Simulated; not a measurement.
Geometry relaxation of Ti3N3Cl (part 2 of 3)

Ti3N3Cl (slab, 7 atoms in the cell); DFT PBE, scalar-relativistic, plane waves, PAW, PAW set soft_1, no spin polarisation; cutoff 420 eV, 9×9×1 k-mesh, Gaussian smearing of 0.1 eV. The structure derives from an entry of the Crystallography Open Database. The input holds or restrains some coordinates.

Geometry of the input (Å; fractional positions):
```
3.0029  0.0000  0.0000
0.0000  3.0029  0.0000
0.0000  0.0000  19.7585
Ti 0.5000  0.5000  0.2024
N  0.0000  0.0000  0.2024
Ti 0.0000  0.0000  0.3072
N  0.5000  0.5000  0.3056
Ti 0.5000  0.5000  0.4077
N  0.0000  0.0000  0.4180
Cl 0.0000  0.0000  0.5060
```

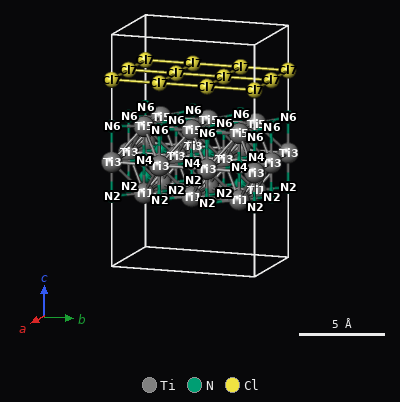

The geometry at step 7 of the log (ball-and-stick view of the 2 × 3 repeat of the cell, with the vacuum cut short, seen slightly off an axis; atoms are numbered from 1 in the order of the input).

Log, continued
```
SCF iter   1: F=—  HF=-9738.602943 eV  |F-HF|=—  |Δ(HF+E_count)|=         —  Δρ=1.35e-2  dr2=2.62e0  ethr=3.10e-3  p=-0.179 e·Å  D=-1.81e-1 V/Å  ΔV_dip=3.58 eV  dr2_dipole=1.30e0  V_vac-E_F(+/−)=6.23/2.65 eV  ⟨swp⟩=3.9  Hψ=1213  notcnv=0  defer=23
efield: sawtooth ramp at fractional position 0.8342 (handed on by an earlier solve), width 0.0400; the density the first Hamiltonian is built on has a dipole p = -0.179 e·Å; the dipole correction subtracts the counter field D = -1.81e-1 V/Å, which shifts the + side's vacuum level by +3.58 eV against the − side's; the planar-averaged density in the ramp window peaks in size at 6.1e-6 e/Å³
preconditioner: auto → LDOS  [metal: Δε(μ)=0.032 eV  Ē_g=7.926 eV  σ=0.100 eV  W_gap=0.18  n_scr=34 (ndim 8)  ℏωp=16.2 eV  f_vac=0.511  D(μ)=3.53/eV (n_scr^D=10)  β→1.0]
SCF iter   2: F=—  HF=-9738.573661 eV  |F-HF|=—  |Δ(HF+E_count)|=   2.93e-2  Δρ=1.13e-2  dr2=1.44e0  ethr=3.10e-3  p=-0.248 e·Å  D=-2.52e-1 V/Å  ΔV_dip=4.98 eV  dr2_dipole=6.73e-1  V_vac-E_F(+/−)=7.32/2.34 eV  ⟨swp⟩=2.1  Hψ=801  notcnv=0  defer=18
SCF iter   3: F=—  HF=-9738.512038 eV  |F-HF|=—  |Δ(HF+E_count)|=   6.16e-2  Δρ=1.78e-3  dr2=1.10e-2  ethr=2.47e-3  p=-0.211 e·Å  D=-2.15e-1 V/Å  ΔV_dip=4.24 eV  dr2_dipole=1.50e-3  V_vac-E_F(+/−)=6.71/2.46 eV  ⟨swp⟩=2.1  Hψ=667  notcnv=0  defer=19
SCF iter   4: F=—  HF=-9738.505806 eV  |F-HF|=—  |Δ(HF+E_count)|=   6.23e-3  Δρ=4.83e-4  dr2=6.98e-4  ethr=1.89e-5  p=-0.217 e·Å  D=-2.20e-1 V/Å  ΔV_dip=4.35 eV  dr2_dipole=1.01e-7  V_vac-E_F(+/−)=6.79/2.44 eV  ⟨swp⟩=3.0  Hψ=1079  notcnv=0  defer=18
SCF iter   5: F=—  HF=-9738.505803 eV  |F-HF|=—  |Δ(HF+E_count)|=   2.40e-6  Δρ=1.40e-4  dr2=2.01e-4  ethr=1.20e-6  p=-0.217 e·Å  D=-2.21e-1 V/Å  ΔV_dip=4.36 eV  dr2_dipole=7.48e-5  V_vac-E_F(+/−)=6.78/2.42 eV  ⟨swp⟩=2.1  Hψ=739  notcnv=0  defer=18
SCF iter   6: F=-9738.505801 eV  HF=-9738.505802 eV  |F-HF|=1.22e-6  |Δ(HF+E_count)|=   1.28e-6  Δρ=2.90e-5  dr2=3.23e-6  ethr=1.72e-7  p=-0.217 e·Å  D=-2.21e-1 V/Å  ΔV_dip=4.36 eV  dr2_dipole=4.09e-8  V_vac-E_F(+/−)=6.77/2.41 eV  ⟨swp⟩=11.5  Hψ=2749  notcnv=0
SCF 4 converged in 6 iterations: F = -9738.505801 eV  dr2 = 3.23e-6
relax step   4: F+E_penalty+E_count = -9738.50580095 eV  Δ(F+E_penalty+E_count) = -2.967e-1 eV  max|allowed force component| = 1.213e0 eV/Å  Δτ_max = 0.2000 Å  (6 SCF iters, dr2 threshold 1.00e-4 eV, accepted)
iter 1 solved again at ethr=2.48e-3 eV; its pass at ethr=3.10e-3 eV (dr2=1.44e0 eV) is discarded
SCF iter   1: F=—  HF=-9738.743831 eV  |F-HF|=—  |Δ(HF+E_count)|=         —  Δρ=1.17e-2  dr2=1.47e0  ethr=2.48e-3  p=-0.217 e·Å  D=-2.21e-1 V/Å  ΔV_dip=4.36 eV  dr2_dipole=7.53e-1  V_vac-E_F(+/−)=6.84/2.48 eV  ⟨swp⟩=1.1  Hψ=1762  notcnv=0  defer=15
efield: sawtooth ramp at fractional position 0.8342 (handed on by an earlier solve), width 0.0400; the density the first Hamiltonian is built on has a dipole p = -0.217 e·Å; the dipole correction subtracts the counter field D = -2.21e-1 V/Å, which shifts the + side's vacuum level by +4.36 eV against the − side's; the planar-averaged density in the ramp window peaks in size at 4.9e-6 e/Å³
preconditioner: auto → LDOS  [metal: Δε(μ)=0.044 eV  Ē_g=7.735 eV  σ=0.100 eV  W_gap=0.24  n_scr=34 (ndim 8)  ℏωp=16.2 eV  f_vac=0.502  D(μ)=4.94/eV (n_scr^D=34)  β→1.0]
SCF iter   2: F=—  HF=-9738.704298 eV  |F-HF|=—  |Δ(HF+E_count)|=   3.95e-2  Δρ=5.92e-3  dr2=6.98e-2  ethr=2.48e-3  p=-0.248 e·Å  D=-2.51e-1 V/Å  ΔV_dip=4.97 eV  dr2_dipole=2.32e-3  V_vac-E_F(+/−)=7.25/2.28 eV  ⟨swp⟩=2.0  Hψ=644  notcnv=0  defer=15
SCF iter   3: F=—  HF=-9738.696099 eV  |F-HF|=—  |Δ(HF+E_count)|=   8.20e-3  Δρ=2.37e-3  dr2=1.97e-2  ethr=1.20e-4  p=-0.238 e·Å  D=-2.42e-1 V/Å  ΔV_dip=4.77 eV  dr2_dipole=6.71e-3  V_vac-E_F(+/−)=7.09/2.32 eV  ⟨swp⟩=3.0  Hψ=989  notcnv=0  defer=19
SCF iter   4: F=—  HF=-9738.693830 eV  |F-HF|=—  |Δ(HF+E_count)|=   2.27e-3  Δρ=6.95e-4  dr2=1.78e-3  ethr=3.39e-5  p=-0.241 e·Å  D=-2.45e-1 V/Å  ΔV_dip=4.83 eV  dr2_dipole=4.88e-4  V_vac-E_F(+/−)=7.13/2.30 eV  ⟨swp⟩=2.0  Hψ=674  notcnv=0  defer=19
SCF iter   5: F=—  HF=-9738.693709 eV  |F-HF|=—  |Δ(HF+E_count)|=   1.21e-4  Δρ=1.02e-4  dr2=6.76e-5  ethr=3.07e-6  p=-0.242 e·Å  D=-2.46e-1 V/Å  ΔV_dip=4.85 eV  dr2_dipole=1.21e-5  V_vac-E_F(+/−)=7.15/2.30 eV  ⟨swp⟩=2.1  Hψ=722  notcnv=0  defer=19
SCF iter   6: F=-9738.693715 eV  HF=-9738.693720 eV  |F-HF|=4.73e-6  |Δ(HF+E_count)|=   1.05e-5  Δρ=4.61e-5  dr2=6.53e-6  ethr=1.16e-7  p=-0.242 e·Å  D=-2.46e-1 V/Å  ΔV_dip=4.86 eV  dr2_dipole=7.64e-7  V_vac-E_F(+/−)=7.16/2.30 eV  ⟨swp⟩=12.1  Hψ=2647  notcnv=0
SCF 5 converged in 6 iterations: F = -9738.693715 eV  dr2 = 6.53e-6
relax step   5: F+E_penalty+E_count = -9738.69371511 eV  Δ(F+E_penalty+E_count) = -1.879e-1 eV  max|allowed force component| = 7.966e-1 eV/Å  Δτ_max = 0.2000 Å  (6 SCF iters, dr2 threshold 1.00e-4 eV, accepted)
iter 1 solved again at ethr=2.22e-4 eV; its pass at ethr=3.10e-3 eV (dr2=1.29e-1 eV) is discarded
SCF iter   1: F=—  HF=-9738.869850 eV  |F-HF|=—  |Δ(HF+E_count)|=         —  Δρ=7.63e-3  dr2=1.38e-1  ethr=2.22e-4  p=-0.242 e·Å  D=-2.46e-1 V/Å  ΔV_dip=4.86 eV  dr2_dipole=4.37e-2  V_vac-E_F(+/−)=7.17/2.31 eV  ⟨swp⟩=2.0  Hψ=1747  notcnv=0  defer=18
efield: sawtooth ramp at fractional position 0.8342 (handed on by an earlier solve), width 0.0400; the density the first Hamiltonian is built on has a dipole p = -0.242 e·Å; the dipole correction subtracts the counter field D = -2.46e-1 V/Å, which shifts the + side's vacuum level by +4.86 eV against the − side's; the planar-averaged density in the ramp window peaks in size at 4.6e-6 e/Å³
preconditioner: auto → LDOS  [metal: Δε(μ)=0.026 eV  Ē_g=7.638 eV  σ=0.100 eV  W_gap=0.14  n_scr=34 (ndim 8)  ℏωp=16.2 eV  f_vac=0.492  D(μ)=4.68/eV (n_scr^D=24)  β→1.0]
SCF iter   2: F=—  HF=-9738.869497 eV  |F-HF|=—  |Δ(HF+E_count)|=   3.53e-4  Δρ=9.15e-3  dr2=5.11e-1  ethr=2.22e-4  p=-0.266 e·Å  D=-2.71e-1 V/Å  ΔV_dip=5.35 eV  dr2_dipole=2.23e-1  V_vac-E_F(+/−)=7.57/2.22 eV  ⟨swp⟩=2.7  Hψ=857  notcnv=0  defer=18  recentre
SCF iter   3: F=—  HF=-9738.848087 eV  |F-HF|=—  |Δ(HF+E_count)|=   2.14e-2  Δρ=2.36e-3  dr2=1.80e-2  ethr=2.22e-4  p=-0.253 e·Å  D=-2.57e-1 V/Å  ΔV_dip=5.08 eV  dr2_dipole=7.06e-3  V_vac-E_F(+/−)=7.36/2.29 eV  ⟨swp⟩=2.0  Hψ=951  notcnv=0  defer=19
SCF iter   4: F=—  HF=-9738.845991 eV  |F-HF|=—  |Δ(HF+E_count)|=   2.10e-3  Δρ=3.12e-4  dr2=2.33e-4  ethr=3.10e-5  p=-0.259 e·Å  D=-2.64e-1 V/Å  ΔV_dip=5.21 eV  dr2_dipole=4.05e-5  V_vac-E_F(+/−)=7.48/2.27 eV  ⟨swp⟩=2.1  Hψ=758  notcnv=0  defer=19
SCF iter   5: F=—  HF=-9738.845971 eV  |F-HF|=—  |Δ(HF+E_count)|=   2.02e-5  Δρ=1.49e-4  dr2=5.45e-5  ethr=1.72e-7  p=-0.260 e·Å  D=-2.64e-1 V/Å  ΔV_dip=5.22 eV  dr2_dipole=1.33e-5  V_vac-E_F(+/−)=7.48/2.27 eV  ⟨swp⟩=11.0  Hψ=3080  notcnv=0
SCF iter   6: F=-9738.845965 eV  HF=-9738.845971 eV  |F-HF|=6.69e-6  |Δ(HF+E_count)|=   5.24e-7  Δρ=5.46e-5  dr2=7.18e-6  ethr=9.40e-8  p=-0.260 e·Å  D=-2.64e-1 V/Å  ΔV_dip=5.22 eV  dr2_dipole=1.37e-6  V_vac-E_F(+/−)=7.49/2.27 eV  ⟨swp⟩=6.8  Hψ=1950  notcnv=0
SCF 6 converged in 6 iterations: F = -9738.845965 eV  dr2 = 7.18e-6
relax step   6: F+E_penalty+E_count = -9738.84596467 eV  Δ(F+E_penalty+E_count) = -1.522e-1 eV  max|allowed force component| = 6.554e-1 eV/Å  Δτ_max = 0.2000 Å  (6 SCF iters, dr2 threshold 1.00e-4 eV, accepted)
SCF iter   1: F=—  HF=-9738.945726 eV  |F-HF|=—  |Δ(HF+E_count)|=         —  Δρ=4.79e-3  dr2=6.52e-2  ethr=2.37e-3  p=-0.260 e·Å  D=-2.64e-1 V/Å  ΔV_dip=5.22 eV  dr2_dipole=2.72e-2  V_vac-E_F(+/−)=7.45/2.22 eV  ⟨swp⟩=2.7  Hψ=969  notcnv=0  defer=14
efield: sawtooth ramp at fractional position 0.8342 (handed on by an earlier solve), width 0.0400; the density the first Hamiltonian is built on has a dipole p = -0.260 e·Å; the dipole correction subtracts the counter field D = -2.64e-1 V/Å, which shifts the + side's vacuum level by +5.22 eV against the − side's; the planar-averaged density in the ramp window peaks in size at 4.3e-6 e/Å³
preconditioner: auto → LDOS  [metal: Δε(μ)=0.081 eV  Ē_g=7.592 eV  σ=0.100 eV  W_gap=0.39  n_scr=34 (ndim 8)  ℏωp=16.2 eV  f_vac=0.482  D(μ)=4.48/eV (n_scr^D=24)  β→1.0]
SCF iter   2: F=—  HF=-9738.940952 eV  |F-HF|=—  |Δ(HF+E_count)|=   4.77e-3  Δρ=2.02e-3  dr2=1.32e-2  ethr=1.12e-4  p=-0.264 e·Å  D=-2.68e-1 V/Å  ΔV_dip=5.30 eV  dr2_dipole=2.54e-3  V_vac-E_F(+/−)=7.54/2.24 eV  ⟨swp⟩=2.7  Hψ=905  notcnv=0  defer=16
SCF iter   3: F=—  HF=-9738.940970 eV  |F-HF|=—  |Δ(HF+E_count)|=   1.78e-5  Δρ=2.11e-3  dr2=1.13e-2  ethr=2.27e-5  p=-0.266 e·Å  D=-2.70e-1 V/Å  ΔV_dip=5.34 eV  dr2_dipole=3.65e-4  V_vac-E_F(+/−)=7.59/2.25 eV  ⟨swp⟩=3.0  Hψ=808  notcnv=0  defer=16
SCF iter   4: F=—  HF=-9738.939233 eV  |F-HF|=—  |Δ(HF+E_count)|=   1.74e-3  Δρ=3.10e-4  dr2=2.57e-4  ethr=1.96e-5  p=-0.265 e·Å  D=-2.69e-1 V/Å  ΔV_dip=5.31 eV  dr2_dipole=4.58e-5  V_vac-E_F(+/−)=7.56/2.25 eV  ⟨swp⟩=2.1  Hψ=746  notcnv=0  defer=16
SCF iter   5: F=-9738.939178 eV  HF=-9738.939183 eV  |F-HF|=4.62e-6  |Δ(HF+E_count)|=   4.97e-5  Δρ=7.37e-5  dr2=1.12e-5  ethr=1.72e-7  p=-0.264 e·Å  D=-2.68e-1 V/Å  ΔV_dip=5.30 eV  dr2_dipole=5.14e-8  V_vac-E_F(+/−)=7.56/2.25 eV  ⟨swp⟩=10.3  Hψ=2999  notcnv=0
SCF 7 converged in 5 iterations: F = -9738.939178 eV  dr2 = 1.12e-5
relax step   7: F+E_penalty+E_count = -9738.93917842 eV  Δ(F+E_penalty+E_count) = -9.321e-2 eV  max|allowed force component| = 2.955e-1 eV/Å  Δτ_max = 0.2000 Å  (5 SCF iters, dr2 threshold 1.00e-4 eV, accepted)
SCF iter   1: F=—  HF=-9738.980239 eV  |F-HF|=—  |Δ(HF+E_count)|=         —  Δρ=5.20e-3  dr2=1.01e-1  ethr=1.05e-3  p=-0.264 e·Å  D=-2.68e-1 V/Å  ΔV_dip=5.30 eV  dr2_dipole=5.24e-2  V_vac-E_F(+/−)=7.53/2.22 eV  ⟨swp⟩=2.7  Hψ=1003  notcnv=0  defer=14
efield: sawtooth ramp at fractional position 0.8342 (handed on by an earlier solve), width 0.0400; the density the first Hamiltonian is built on has a dipole p = -0.264 e·Å; the dipole correction subtracts the counter field D = -2.68e-1 V/Å, which shifts the + side's vacuum level by +5.30 eV against the − side's; the planar-averaged density in the ramp window peaks in size at 5.5e-6 e/Å³
preconditioner: auto → LDOS  [insulator: Δε(μ)=0.111 eV  Ē_g=7.567 eV  σ=0.100 eV  W_gap=0.53  n_scr=34 (ndim 8)  ℏωp=16.2 eV  f_vac=0.473  D(μ)=4.49/eV (n_scr^D=24)  ε∞_Penn≈5.6  β→1.0]
SCF iter   2: F=—  HF=-9738.974894 eV  |F-HF|=—  |Δ(HF+E_count)|=   5.35e-3  Δρ=1.69e-3  dr2=6.12e-3  ethr=1.75e-4  p=-0.265 e·Å  D=-2.69e-1 V/Å  ΔV_dip=5.32 eV  dr2_dipole=2.33e-7  V_vac-E_F(+/−)=7.57/2.25 eV  ⟨swp⟩=2.5  Hψ=887  notcnv=0  defer=15
SCF iter   3: F=—  HF=-9738.973999 eV  |F-HF|=—  |Δ(HF+E_count)|=   8.96e-4  Δρ=1.04e-3  dr2=3.02e-3  ethr=1.05e-5  p=-0.269 e·Å  D=-2.73e-1 V/Å  ΔV_dip=5.39 eV  dr2_dipole=1.39e-4  V_vac-E_F(+/−)=7.65/2.26 eV  ⟨swp⟩=3.8  Hψ=841  notcnv=0  defer=15
SCF iter   4: F=—  HF=-9738.973358 eV  |F-HF|=—  |Δ(HF+E_count)|=   6.41e-4  Δρ=3.59e-4  dr2=3.06e-4  ethr=5.20e-6  p=-0.267 e·Å  D=-2.71e-1 V/Å  ΔV_dip=5.35 eV  dr2_dipole=1.10e-5  V_vac-E_F(+/−)=7.61/2.26 eV  ⟨swp⟩=2.6  Hψ=747  notcnv=0  defer=15
SCF iter   5: F=—  HF=-9738.973276 eV  |F-HF|=—  |Δ(HF+E_count)|=   8.11e-5  Δρ=1.08e-4  dr2=2.55e-5  ethr=5.28e-7  p=-0.266 e·Å  D=-2.70e-1 V/Å  ΔV_dip=5.34 eV  dr2_dipole=8.05e-8  V_vac-E_F(+/−)=7.60/2.26 eV  ⟨swp⟩=3.0  Hψ=802  notcnv=0  defer=15
SCF iter   6: F=-9738.973273 eV  HF=-9738.973273 eV  |F-HF|=3.15e-7  |Δ(HF+E_count)|=   3.62e-6  Δρ=2.01e-5  dr2=1.24e-6  ethr=3.06e-8  p=-0.266 e·Å  D=-2.70e-1 V/Å  ΔV_dip=5.33 eV  dr2_dipole=9.71e-8  V_vac-E_F(+/−)=7.60/2.27 eV  ⟨swp⟩=12.7  Hψ=2710  notcnv=0
SCF 8 converged in 6 iterations: F = -9738.973273 eV  dr2 = 1.24e-6
relax step   8: F+E_penalty+E_count = -9738.97327255 eV  Δ(F+E_penalty+E_count) = -3.409e-2 eV  max|allowed force component| = 7.613e-2 eV/Å  Δτ_max = 0.1934 Å  (6 SCF iters, dr2 threshold 1.78e-5 eV, accepted)
SCF iter   1: F=—  HF=-9738.978886 eV  |F-HF|=—  |Δ(HF+E_count)|=         —  Δρ=2.67e-3  dr2=2.12e-2  ethr=3.97e-4  p=-0.266 e·Å  D=-2.70e-1 V/Å  ΔV_dip=5.33 eV  dr2_dipole=1.06e-2  V_vac-E_F(+/−)=7.59/2.25 eV  ⟨swp⟩=2.1  Hψ=889  notcnv=0  defer=9
efield: sawtooth ramp at fractional position 0.8342 (handed on by an earlier solve), width 0.0400; the density the first Hamiltonian is built on has a dipole p = -0.266 e·Å; the dipole correction subtracts the counter field D = -2.70e-1 V/Å, which shifts the + side's vacuum level by +5.33 eV against the − side's; the planar-averaged density in the ramp window peaks in size at 6.3e-6 e/Å³
preconditioner: auto → LDOS  [metal: Δε(μ)=0.103 eV  Ē_g=7.561 eV  σ=0.100 eV  W_gap=0.50  n_scr=34 (ndim 8)  ℏωp=16.2 eV  f_vac=0.469  D(μ)=4.49/eV (n_scr^D=24)  β→1.0]
SCF iter   2: F=—  HF=-9738.977454 eV  |F-HF|=—  |Δ(HF+E_count)|=   1.43e-3  Δρ=9.47e-4  dr2=2.02e-3  ethr=3.65e-5  p=-0.265 e·Å  D=-2.69e-1 V/Å  ΔV_dip=5.32 eV  dr2_dipole=6.58e-5  V_vac-E_F(+/−)=7.59/2.27 eV  ⟨swp⟩=3.0  Hψ=901  notcnv=0  defer=9
SCF iter   3: F=—  HF=-9738.976907 eV  |F-HF|=—  |Δ(HF+E_count)|=   5.47e-4  Δρ=3.69e-4  dr2=4.36e-4  ethr=3.48e-6  p=-0.267 e·Å  D=-2.72e-1 V/Å  ΔV_dip=5.37 eV  dr2_dipole=8.80e-5  V_vac-E_F(+/−)=7.64/2.27 eV  ⟨swp⟩=3.0  Hψ=808  notcnv=0  defer=9
SCF iter   4: F=—  HF=-9738.976818 eV  |F-HF|=—  |Δ(HF+E_count)|=   8.94e-5  Δρ=8.42e-5  dr2=1.88e-5  ethr=7.52e-7  p=-0.266 e·Å  D=-2.71e-1 V/Å  ΔV_dip=5.35 eV  dr2_dipole=5.42e-6  V_vac-E_F(+/−)=7.62/2.27 eV  ⟨swp⟩=3.0  Hψ=786  notcnv=0  defer=9
SCF iter   5: F=—  HF=-9738.976972 eV  |F-HF|=—  |Δ(HF+E_count)|=   1.55e-4  Δρ=2.62e-5  dr2=1.52e-6  ethr=3.25e-8  p=-0.266 e·Å  D=-2.70e-1 V/Å  ΔV_dip=5.34 eV  dr2_dipole=2.70e-8  V_vac-E_F(+/−)=7.62/2.27 eV  ⟨swp⟩=3.0  Hψ=821  notcnv=0  defer=9
SCF iter   6: F=—  HF=-9738.976972 eV  |F-HF|=—  |Δ(HF+E_count)|=   4.22e-8  Δρ=6.23e-6  dr2=2.03e-7  ethr=2.63e-9  p=-0.266 e·Å  D=-2.70e-1 V/Å  ΔV_dip=5.34 eV  dr2_dipole=3.02e-8  V_vac-E_F(+/−)=7.62/2.28 eV  ⟨swp⟩=3.0  Hψ=957  notcnv=0  defer=9
SCF iter   7: F=-9738.976972 eV  HF=-9738.976972 eV  |F-HF|=5.54e-8  |Δ(HF+E_count)|=   3.35e-8  Δρ=4.61e-6  dr2=6.22e-8  ethr=1.72e-10  p=-0.266 e·Å  D=-2.70e-1 V/Å  ΔV_dip=5.34 eV  dr2_dipole=1.03e-8  V_vac-E_F(+/−)=7.62/2.28 eV  ⟨swp⟩=11.2  Hψ=2624  notcnv=0
SCF 9 converged in 7 iterations: F = -9738.976972 eV  dr2 = 6.22e-8
relax step   9: F+E_penalty+E_count = -9738.97697223 eV  Δ(F+E_penalty+E_count) = -3.700e-3 eV  max|allowed force component| = 7.477e-3 eV/Å  Δτ_max = 0.0923 Å  (7 SCF iters, accepted)
```

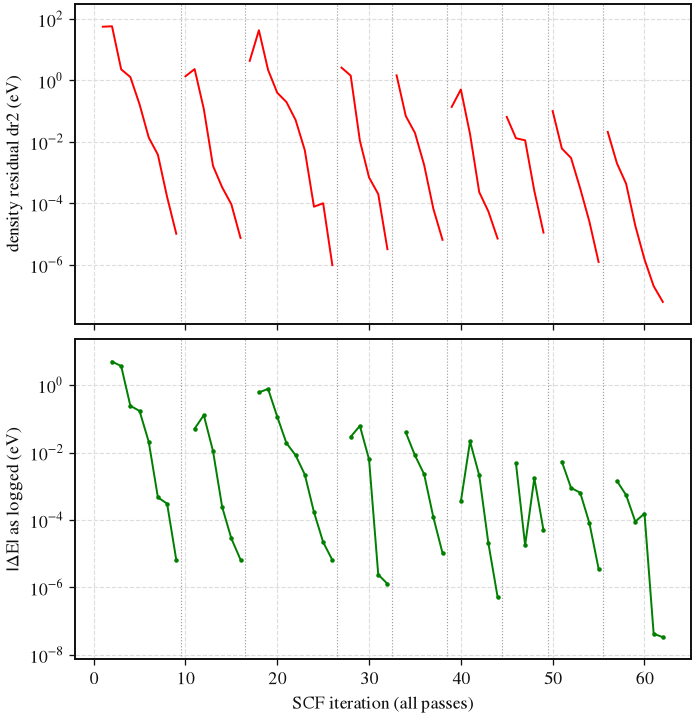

Convergence of the self-consistent field: density residual dr2 and size of the energy change against the SCF iteration. The dotted lines part the SCF passes of the relaxation: geometry steps, rejected trials and re-solves on a re-selected basis. The 9 passes take 5 to 10 iterations each, 62 in all.

A run of the PBE relaxation behind this (7 atoms in its input) took 45 s of wall time on 2 threads of Arm Neoverse V2, with a peak memory of 0.44 GiB. Command: `dft run input.yaml --threads 2 --pin off --max-ram 6144MiB --backend cpu --events-out ev --progress --plain --runs-dir out`. The host was shared, so the time is rough. The program was a development build.
